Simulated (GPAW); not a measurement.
LiB (P6_3/mmc), B K edge of atom 1, with 2 B at 1.55 Å (linear, site symmetry -6m2). Method: GPAW, LDA, excited-electron core hole (neutral cell), 24-atom cell with 6.9 Å between holes, 4×4×4 k points, dipole transitions, Gaussian full width 0.9 eV up to 4 eV, rising linearly to 3.5 eV at 25 eV.

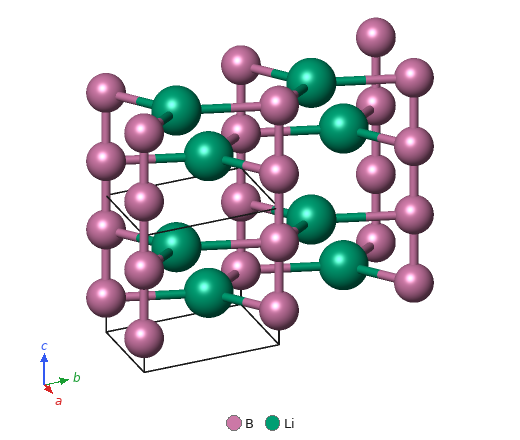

The structure (boron pink, lithium teal). 1×2×2 cells are drawn. Some periodic images of atoms are drawn too.

```xyz
4
Lattice="4.0097 0.0000 0.0000 -2.0049 3.4725 0.0000 0.0000 0.0000 3.0954" Properties=species:S:1:pos:R:3 pbc="T T T"
B     0.0000    0.0000    2.3215
B     0.0000    0.0000    0.7738
Li    2.0049    1.1575    2.3215
Li    0.0000    2.3150    0.7738
```

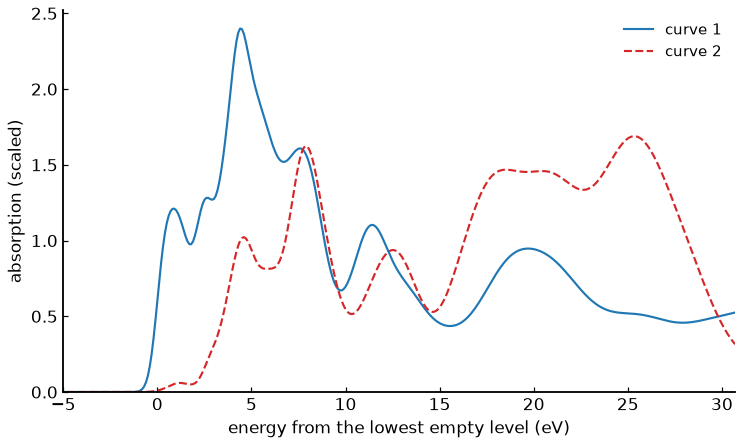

Energy from the lowest empty level; a common scale on which the isotropic spectrum has a mean of 1 over the first 20 eV.

Question: The curves are for the electric vector along different Cartesian axes of the cell as given, averaged over the symmetry-equivalent atoms. Which is which?

Curve 1: along x (⊥ c) (the other in-plane axis gives the same curve within 3 %), main maxima 0.9 eV (1.21), 4.4 eV (2.40) and 7.6 eV (1.61). Curve 2: along z (c), main maxima 4.6 eV (1.02), 7.9 eV (1.62) and 18.5 eV (1.47). A K edge sees empty p states on the absorber. Each direction probes the empty orbitals that point along it. The mesh is coarse (0.27 Å⁻¹ between points), so small maxima may be mesh ripples. The structure is a computed Materials Project entry and may be a hypothetical form.

What the underlying runs cost (GPAW, LDA, LiB, cutoff 500 eV), all on 4 MPI ranks of Arm Neoverse V2, shared host:

| run | atoms | k-mesh | spectrum's k-mesh | empty bands | core hole | wall time |
| --- | --- | --- | --- | --- | --- | --- |
| SCF | 4 | 7×7×8 | – | – | – | 8.2 s |
| core-level spectrum | 24 | 3×3×3 | 4×4×4 | 156 | XCH | 5.3 min |

[Banner, clock and machine lines of the logs are left out without a mark of their own.]

[Logs are printed without paths, hosts, clocks, repeated set-up lines and the standing remarks that a program may print on its own settings, such as how far it seeks lower states.]

[Hosts, paths, dates, database ids (printed as entryN), source tags and the programs' standing remarks are cut or masked in the printed files.]

[Lists of maxima count a maximum above −3 eV only where it reaches 4 % of the highest in the window and stands out from its surroundings by 2 % of it (1.5 % where it reaches 55 %); shoulders and weaker maxima are passed over, and of the rest the first, up to two pre-edge ones and the few strongest are named.]
